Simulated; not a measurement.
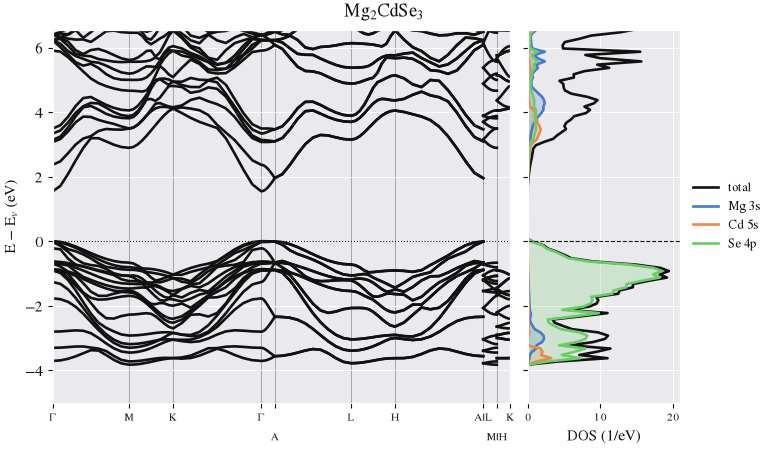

Band structure and density of states. Energies are counted from the top of the valence band. The partial curves are projected on Löwdin-orthogonalised atomic shells; they sum to less than the total at higher energies, where shells without a projector contribute.

System: Mg2CdSe3, space group P6_3mc, 12 atoms in the cell.

```cif
data_structure
_symmetry_space_group_name_H-M 'P6_3mc'
_symmetry_Int_Tables_number 186
_cell_length_a 4.3008
_cell_length_b 4.3008
_cell_length_c 20.8766
_cell_angle_alpha 90.000
_cell_angle_beta 90.000
_cell_angle_gamma 120.000
_cell_volume 334.43
loop_
_atom_site_label
_atom_site_type_symbol
_atom_site_symmetry_multiplicity
_atom_site_Wyckoff_symbol
_atom_site_fract_x
_atom_site_fract_y
_atom_site_fract_z
_atom_site_occupancy
Mg1 Mg 2 b 0.66667 0.33333 0.16740 1
Mg2 Mg 2 b 0.66667 0.33333 0.83026 1
Cd1 Cd 2 b 0.66667 0.33333 0.50091 1
Se1 Se 2 b 0.66667 0.33333 0.29195 1
Se2 Se 2 b 0.66667 0.33333 0.62939 1
Se3 Se 2 b 0.66667 0.33333 0.95509 1
```

DFT PBE, scalar-relativistic, plane waves, PAW, no spin polarisation, 6×6×2 k mesh, 420 eV cutoff.

### Read off the fundamental gap and say whether it is direct.

The material is gapped. The gap along this path is 1.55 eV and direct: both edges lie at Γ.

### What are the direct gaps at L, M and Γ?

The direct gaps are 3.87 eV at L, 3.56 eV at M and 1.55 eV at Γ.

The structure is an invented one, so it need not be a known or stable phase.

Timing: the PBE single point behind this (12 atoms in its input) took 9.2 min of wall time on one thread of Intel Xeon at 2.5 GHz (Skylake/Cascade Lake), with a peak memory of 1.9 GiB. Launch command: `dft run input.yaml --threads 1 --pin off --max-ram 2560MiB --backend cpu --events-out ev --progress --plain --runs-dir out`. The host was shared, and the program was a development build.
